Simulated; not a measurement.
**Field-gradient calculation of GaCo**

- system: GaCo (Pm-3m, 2 atoms in the cell)
- method: DFT, PBE, plane waves, PAW, no spin polarisation

The structure derives from an entry of the Crystallography Open Database.

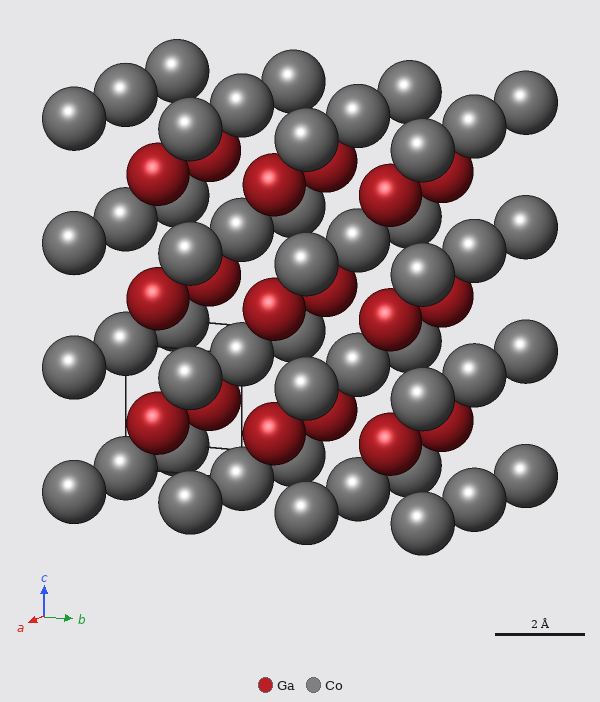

Figure 1. The structure (spheres-only view of the cell of the calculation, repeated 2 × 3 × 3, seen slightly off an axis).

## Input
```yaml
crystal:
  lattice:
    - [2.878, 0.0, 0.0]
    - [0.0, 2.878, 0.0]
    - [0.0, 0.0, 2.878]
  atoms:
    - { symbol: Ga, position: [0.5, 0.5, 0.5] }
    - { symbol: Co, position: [0.0, 0.0, 0.0] }
kpoints:
  mp_grid: { grid: [11, 11, 11] }
scf:
  occupations: { method: fermi_dirac, width: 0.05 }
hamiltonian:
  xc: pbe
  pseudopotentials: { kind: paw }
output:
  forces: true
  stress: true
  populations: true
  efg:
    quadrupole_moments_barn: { Ga: 0.107, Co: 0.42 }
    contact_densities: true
```

Launched with:
```bash
dft run input.yaml --threads 1 --pin off --max-ram 3072MiB --backend cpu --events-out ev --progress --plain --runs-dir out
```

## Log
```
Engine: dft, aarch64-unknown-linux-gnu
Pseudopotentials: kind: paw
Pseudopotential: Ga, paw, valence charge 13, recommended cutoff 420 eV (normal), Ga.paw
Pseudopotential: Co, paw, valence charge 17, recommended cutoff 420 eV (normal), Co.paw
Functional definition: PBE
  parameter kappa = 0.804
  parameter beta = 0.06672455060314922
  exchange = pbe_x(kappa = kappa, mu = beta*pi^2/3)
  correlation = pbe_c(beta = beta)
Crystal: 2 atoms, lattice volume = 23.838 Å³
Basis set: ecut = 420 eV, 461 PW (Γ), exchange–correlation on 40×40×40 points (8 copies of the dense FFT grid, shifted against one another)
Bands: 19, of which v1, the nominal top of the filled ones, is band 15 counted from 1 (14 counted from 0)
Symmetry: 48 space group operations
Space group: Pm-3m (ITA 221), of the structure as read, at distance tolerance 2.9e-5 Å
k-points: 56 of 1331
Non-local potential: Ga, projectors of the file, l = 0: 2, l = 1: 2, l = 2: 3, l = 3: 1
Non-local potential: Co, projectors of the file, l = 0: 3, l = 1: 2, l = 2: 3, l = 3: 1
PAW form: soft (Blöchl's): semilocal exchange-correlation on the pseudo side does not see the compensation charge
PAW one-centre angular grid: Ga, 590 points (default); XC on 64 Gauss nodes
PAW one-centre angular grid: Co, 590 points (default); XC on 64 Gauss nodes
Initial density: superposition of atomic densities (neutral atoms: chi_scale 0, normalization atom), corrected by the library's trained network
Initial wavefunctions: pseudopotential atomic-orbital guess
Functional: x = pbe(κ = 0.804, μ = 0.2195149727645171), c = pbe(β = 0.06672455060314922)
SCF iter   1: F=—  HF=-8909.687378 eV  |F-HF|=—  |Δ(HF+E_count)|=         —  Δρ=3.17e-3  dr2=1.24e-3  ethr=1.77e-3  ⟨swp⟩=5.6  Hψ=4453  notcnv=0
preconditioner: auto → none  [metal: Δε(μ)=0.081 eV  Ē_g=13.712 eV  σ=0.050 eV  W_gap=0.38  n_scr=6 (ndim 8)  ℏωp=35.7 eV  f_vac=0.000  D(μ)=1.21/eV (n_scr^D=6)  sad-step TF]
SCF iter   2: F=—  HF=-8909.687477 eV  |F-HF|=—  |Δ(HF+E_count)|=   9.91e-5  Δρ=1.74e-3  dr2=3.99e-4  ethr=4.13e-6  ⟨swp⟩=2.0  Hψ=2207  notcnv=0
SCF iter   3: F=—  HF=-8909.687474 eV  |F-HF|=—  |Δ(HF+E_count)|=   3.51e-6  Δρ=1.59e-4  dr2=3.29e-6  ethr=1.33e-6  ⟨swp⟩=1.3  Hψ=1084  notcnv=0
SCF iter   4: F=—  HF=-8909.687419 eV  |F-HF|=—  |Δ(HF+E_count)|=   5.42e-5  Δρ=8.32e-5  dr2=5.62e-7  ethr=1.10e-8  ⟨swp⟩=2.0  Hψ=1677  notcnv=0
iter 5 did not close the SCF: its close was put off for the readings that it lacked (scf_convergence_deferred on its scf_iter line)
SCF iter   5: F=-8909.687419 eV  HF=-8909.687419 eV  |F-HF|=3.22e-8  |Δ(HF+E_count)|=   4.14e-7  Δρ=2.80e-5  dr2=4.20e-8  ethr=1.87e-9  ⟨swp⟩=2.0  Hψ=1503  notcnv=0
SCF iter   6: F=-8909.687419 eV  HF=-8909.687419 eV  |F-HF|=1.44e-9  |Δ(HF+E_count)|=   3.47e-8  Δρ=4.60e-6  dr2=2.81e-9  ethr=1.40e-10  ⟨swp⟩=2.2  Hψ=3835  notcnv=0
SCF 1 converged in 6 iterations: F = -8909.687419 eV  dr2 = 2.81e-9
  greatest PAW one-centre occupation: 1.001 electrons in one spin orbital (limit 2), on the Co atom at site 1 (counted from 0), in its partial waves of l = 1
```

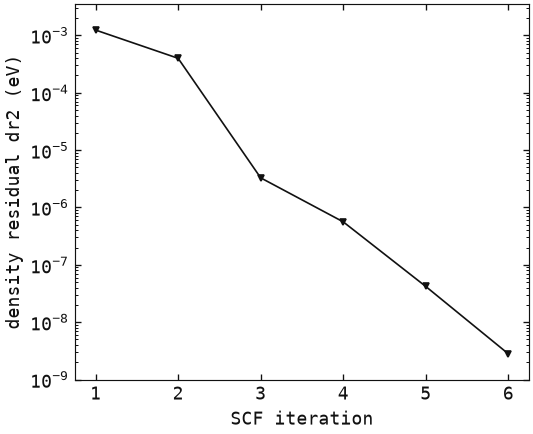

Figure 2. Convergence of the self-consistent field: density residual dr2 against the SCF iteration. The residual falls at every step.

```
SCF converged after 6 iterations
Free energy (F): -8909.687419 eV
Harris-Foulkes:  -8909.687419 eV  (|F-HF|=1.44e-9)
Internal energy: -8909.676931 eV  (E = F + TS)
E sigma→0 (E₀):  -8909.682175 eV
Entropy (-TS):   -0.010488 eV (-5.244 meV/atom)
Fermi energy:    16.918287 eV
--- Per-component energies (eV) ---
  E_band       = -216.306198
  E_kinetic    = 573.450832
  E_local      = -4483.341570  (includes V_loc(G=0)·N_el)
  E_nonlocal   = 884.636779
  E_hartree    = 1990.625211
  E_xc         = -228.963530
  E_vxc        = -264.522458  (∫ρ·V_xc dr)
  E_paw        = -3508.468213  (= ΣΔE_a)
  E_vpaw       = -907.783877  (= ΣTr[D̂ρ^β])
  E_aug_tail   = -0.000033  (compensation charges beyond the density's cutoff)
  E_ewald      = -4137.616408
  E_smearing   = -0.010488  (= −TS)
  E_closure    = 0.000000  (closes the sum)
  Σ components = -8909.687419   (vs F -8909.687419, Δ=0.00e0)
--- Forces (eV/Å), atoms counted from 1 ---
  atom   1  Ga     0.00000000    -0.00000000     0.00000000
  atom   2  Co    -0.00000000    -0.00000000    -0.00000000
  max |Σ_I F_I| component: 6.25e-29 eV/Å
--- Stress (GPa, compression-positive) ---
        0.678005       0.000000       0.000000
        0.000000       0.678005       0.000000
        0.000000       0.000000       0.678005
  P = ⅓ Tr σ = 0.6780 GPa (6.780 kbar)
--- PAW observables at the nuclei: V_zz in 10²¹ V/m², potentials from the cell's mean, atoms counted from 1 ---
  atom   1  Ga V_zz =    +0.000000   η = 0.0000   by run symmetry: forbidden   C_q = +0.0000 MHz
            electrostatic potential = -4140.047234 V   contact ρ = 187410.639211 e/Å³
  atom   2  Co V_zz =    +0.000000   η = 0.0000   by run symmetry: forbidden   C_q = +0.0000 MHz
            electrostatic potential = -3392.588090 V   contact ρ = 114683.061828 e/Å³
--- Band table (eV; the first three rows and the last of 56) ---
  k-point 0: bands = ["-77.7565", "-41.0649", "-41.0649", "-41.0649", "1.7541", "1.7541", "2.1024", "2.1024", "2.1024", "4.8033", "14.3571", "14.3571", "16.1824", "16.1824", "16.1824", "22.0857", "22.0857", "22.0857", "27.8924"]
  k-point 1: bands = ["-77.7563", "-41.0679", "-41.0646", "-41.0646", "1.7585", "1.7759", "2.0945", "2.0945", "2.1042", "4.9598", "14.3258", "14.3744", "16.0778", "16.0778", "16.1829", "20.9667", "22.3616", "22.3616", "27.9194"]
  k-point 2: bands = ["-77.7558", "-41.0762", "-41.0640", "-41.0640", "1.7702", "1.8326", "2.0733", "2.0733", "2.1091", "5.4293", "14.1211", "14.4216", "15.8246", "15.8246", "16.1842", "19.0704", "23.1289", "23.1289", "28.0003"]
  k-point 55: bands = ["-77.7487", "-41.0950", "-41.0950", "-41.0950", "1.8421", "1.8466", "1.8466", "2.2557", "2.2557", "12.5549", "12.8706", "12.8706", "16.6250", "16.6250", "17.7770", "19.4319", "20.4012", "20.4012", "22.2608"]
--- Löwdin populations: 2 sites ---
  site symbol       q [e]
     0     Ga     13.3863
     1     Co     16.4864
  spilling = 0.004244 (of n_electrons = 30.000000)
```

## Summary

```json
{"quantity": "outcome", "value": "converged"}
{"quantity": "space group (tolerance 0.01 Å)", "value": "Pm-3m (221)"}
{"quantity": "electrons treated", "value": "30"}
{"quantity": "free energy", "value": "−8909.6874 eV"}
{"quantity": "Fermi energy", "value": "16.918 eV"}
{"quantity": "pressure", "value": "0.68 GPa"}
{"quantity": "field gradient V_zz (10²¹ V/m²)", "value": "zero at all sites"}
{"quantity": "largest force (length of the vector)", "value": "under 0.001 eV/Å"}
{"quantity": "hardware", "value": "1 thread of Arm Neoverse V2, 112 GiB of memory available, shared host"}
{"quantity": "wall time", "value": "3.2 s"}
{"quantity": "peak memory", "value": "0.36 GiB"}
```

## Notes

Settings chosen away from the usual ones: magnetization = null. These settings are looser than, or depart from, a standard set-up, so the numbers are not reference values for this system. The run has no spin polarisation, so a magnetic state may lie lower.
